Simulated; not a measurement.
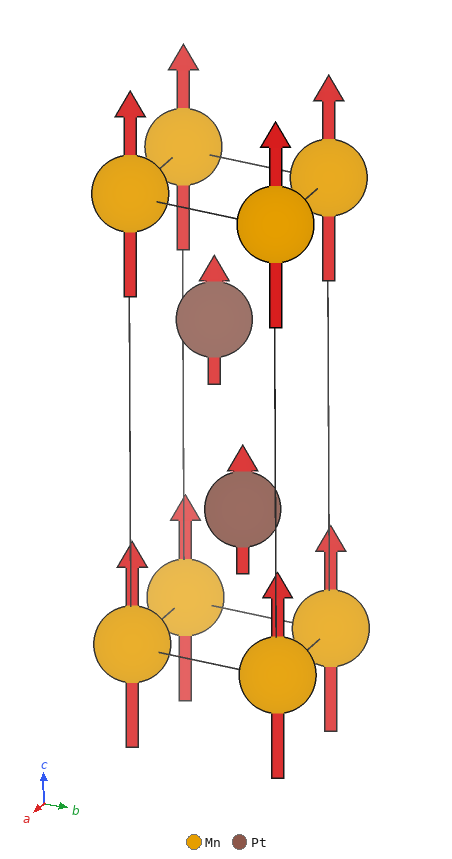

Structure drawing (spheres-only), viewed slightly off an axis. The lines enclose the cell (the run's own, in a reduced setting); boundary atoms appear with their images. Arrows are the site magnetic moments above 0.25 μB; longer means larger, and red and blue are up and down (without spin-orbit coupling the axis itself is arbitrary).

This is the state reached for MnPt₂. Level of theory and settings: DFT PBE, scalar-relativistic, plane waves, PAW, a basis cut at 420 eV, k-points about 0.21 Å⁻¹ apart, Gaussian smearing of 0.15 eV, collinear spins.

**Describe the spin arrangement.**

Ferromagnetic (within this cell). Site moments: 1 Mn +3.7 μB and 2 Pt +0.3 μB. The net spin moment of the whole cell is 4.5 μB.

The structure comes from a structure listed in the Materials Project. The cell was then strained or its atoms displaced on purpose. It was run through an electronic-structure code as a DFT input.

The PBE single point behind this (3 atoms in its input) needed 82 s of wall time on 2 threads of Intel Xeon Platinum 8488C (Sapphire Rapids), with a peak memory of 1.2 GiB. The host was shared, so the time is rough. The program was a development build.
